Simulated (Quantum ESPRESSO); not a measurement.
# Band structure of LiBr

LiBr (space group Fm3̄m, No. 225), a = 5.501 Å. The plot shows bands computed with PBE and spin–orbit coupling in Quantum ESPRESSO (a plane-wave cutoff of 1034 eV). Dots are the computed points. Zero is the top of the valence band.

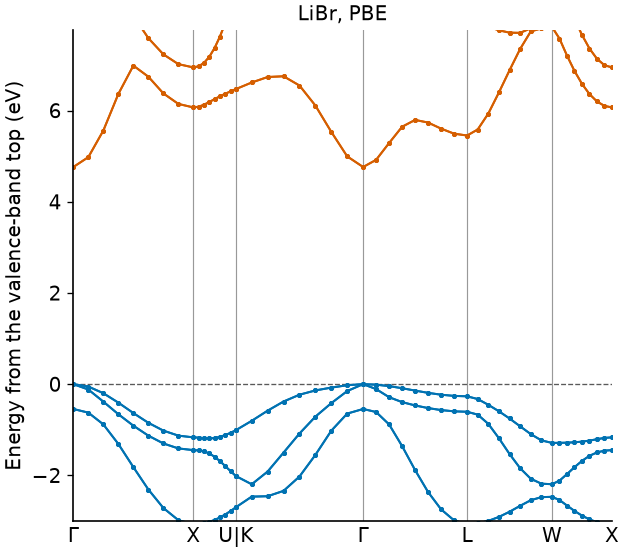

## Questions

1. Where on the path does the valence band peak?
2. Where does the lowest empty state lie?
3. Is the gap on this path direct, and how large is it?

## Answers

1. At Γ.
2. At Γ.
3. Direct, 4.76 eV.

PBE as a rule gives too small a gap, so the measured one is probably larger.

Wall times in the study that this comes from, which may hold more runs than are used here (Quantum ESPRESSO's pw.x, PBE, spin-orbit, LiBr, 2 atoms, cutoff 76 Ry), all on 4 MPI ranks of Arm Neoverse V1, shared host:

| run | k-mesh | wall time |
| --- | --- | --- |
| SCF | 6×6×6 | 18 s |
| bands at fixed density | – | 17 s |

Each time is that of one step. Some steps read the files of earlier runs, which need not all be listed here.

[This study's Quantum ESPRESSO runs used version 7.5.]
